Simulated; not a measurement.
## Cd³⁺: atomic calculation

The cadmium ion Cd³⁺ in the configuration [Kr] 4d9 (high spin). Computed at this level: scalar-relativistic Kohn-Sham, BP86, spin-polarised, spherical densities, point nucleus (the in-house radial solver).

### Input file
```
Z 48
configuration [Kr] 4d9
relativity scalar-relativistic
functional b88,p86
spin polarised
nucleus point
c 137.035999084
```

Energies in input and log are in hartree, lengths in bohr.

### The program's output
```
1s      1   1.0000        -976.32772050
2s      1   1.0000        -146.08243824
2p      1   3.0000        -131.21558062
3s      1   1.0000         -28.30743364
3p      1   3.0000         -23.43148508
3d      1   5.0000         -15.80138024
4s      1   1.0000          -5.21496125
4p      1   3.0000          -3.77530933
4d      1   5.0000          -1.70048732
1s      2   1.0000        -976.32771179
2s      2   1.0000        -146.07449849
2p      2   3.0000        -131.20950858
3s      2   1.0000         -28.30349713
3p      2   3.0000         -23.42699174
3d      2   5.0000         -15.79437117
4s      2   1.0000          -5.18586624
4p      2   3.0000          -3.74560461
4d      2   4.0000          -1.67196075
Etot -5593.338130189067
Ekin 5820.499478902986
Encl -13464.15305356207
Eh 2204.6299196091413
Exc -154.3144751391244
err 7.263050492240679e-09
it 14
```

### Slater integrals of the outer shells (hartree)

| integral | value |
| --- | --- |
| F0(4d,4d) | 0.7576 |
| F2(4d,4d) | 0.3801 |
| F4(4d,4d) | 0.2496 |
| F0(4d,4p) | 0.8363 |
| F2(4d,4p) | 0.4168 |
| G1(4d,4p) | 0.5269 |
| G3(4d,4p) | 0.3231 |
| F0(4d,4s) | 0.8623 |
| G2(4d,4s) | 0.3915 |
| F0(4p,4p) | 0.9448 |
| F2(4p,4p) | 0.4956 |
| F0(4p,4s) | 0.9826 |
| G1(4p,4s) | 0.6674 |
| F0(4s,4s) | 1.0260 |

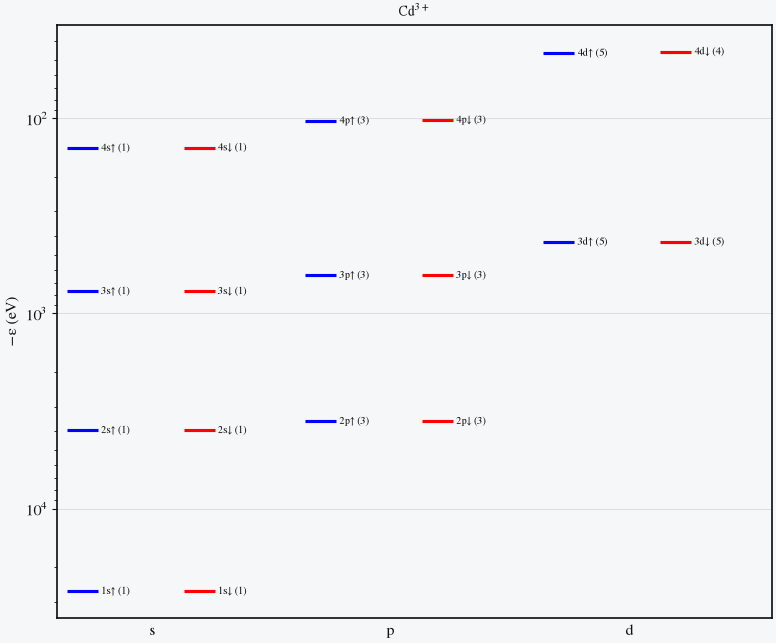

**Figure 1.** All occupied levels, on a logarithmic scale of binding energy, are drawn by angular momentum (occupations in brackets, up spins at the left of each column and down spins at the right). The highest occupied level is 4d down at −45.5 eV. The highest 6 occupied levels, from the top down, are 4d down (−45.5 eV), 4d up (−46.3 eV), 4p down (−101.9 eV), 4p up (−102.7 eV), 4s down (−141.1 eV), 4s up (−141.9 eV). The largest exchange splitting (down less up) among the shells drawn in both spins is that of 4p, 0.808 eV.

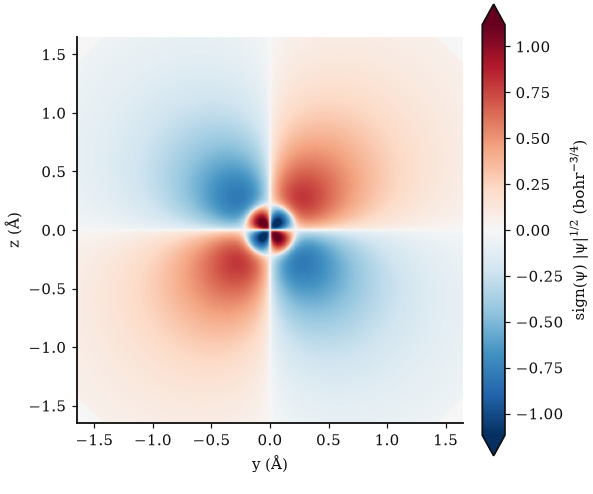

**Figure 2.** One occupied orbital of down spin is shown. In the yz plane through the nucleus, the colour gives the signed square root of ψ. (1 bohr = 0.529 Å.) The radial function comes from the spherical calculation and is multiplied by a real spherical harmonic; the overall sign is chosen so that the largest lobe of P(r) is positive; at the scalar-relativistic level it is the large component. It is 4d(yz) of down spin. It has the nodal planes xy and xz and 1 radial node, at r = 0.415 bohr. The outermost maximum of P² lies at 0.968 bohr, ⟨r⟩ = 1.20 bohr, 90 % of the charge lies within 1.86 bohr, and the eigenvalue is −45.5 eV, with 4 electrons in the shell for this spin.

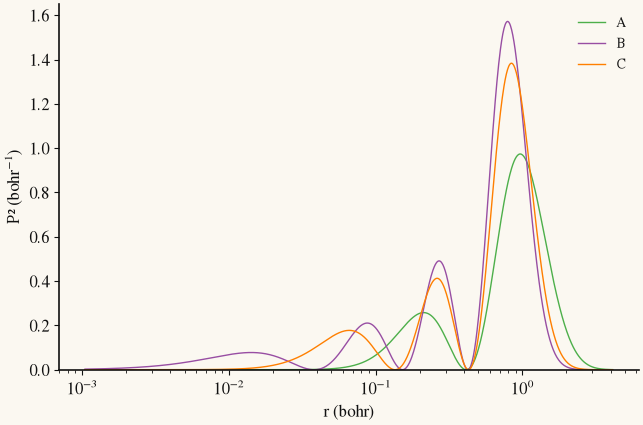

**Figure 3.** The radial probability densities P² of 4p up, 4s up and 4d up. A is 4d up; B is 4s up; C is 4p up. 4s up: outer maximum at 0.794 bohr, ⟨r⟩ = 0.876 bohr, 3 nodes, eigenvalue −141.9 eV; 4p up: outer maximum at 0.844 bohr, ⟨r⟩ = 0.952 bohr, 2 nodes, eigenvalue −102.7 eV; 4d up: outer maximum at 0.968 bohr, ⟨r⟩ = 1.19 bohr, 1 node, eigenvalue −46.3 eV.

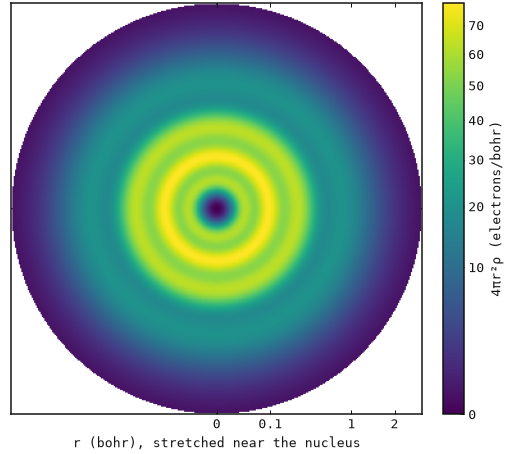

**Figure 4.** The radial density 4πr²ρ as a disc about the nucleus, with the radius drawn as r to the power 0.4. There are 4 maxima, at r = 0.0213, 0.0945, 0.281 and 0.839 bohr, parted by minima at 0.0421, 0.182 and 0.619 bohr, inside which lie 2.0, 11.1 and 29.0 electrons.

### Results in brief

| quantity | value |
| --- | --- |
| outcome | converged |
| total energy | −5593.3381 hartree |
| kinetic energy | 5820.4995 hartree |
| electron–nucleus energy | −13464.1531 hartree |
| Hartree energy | 2204.6299 hartree |
| exchange–correlation energy | −154.314475 hartree |
| radius at density 0.001 e/bohr³ | 3.02 bohr |
| SCF iterations | 14 |
| hardware | 1 CPU thread, shared host |

Timing: the run behind this took 0.19 s of wall time on one thread (processor not recorded).
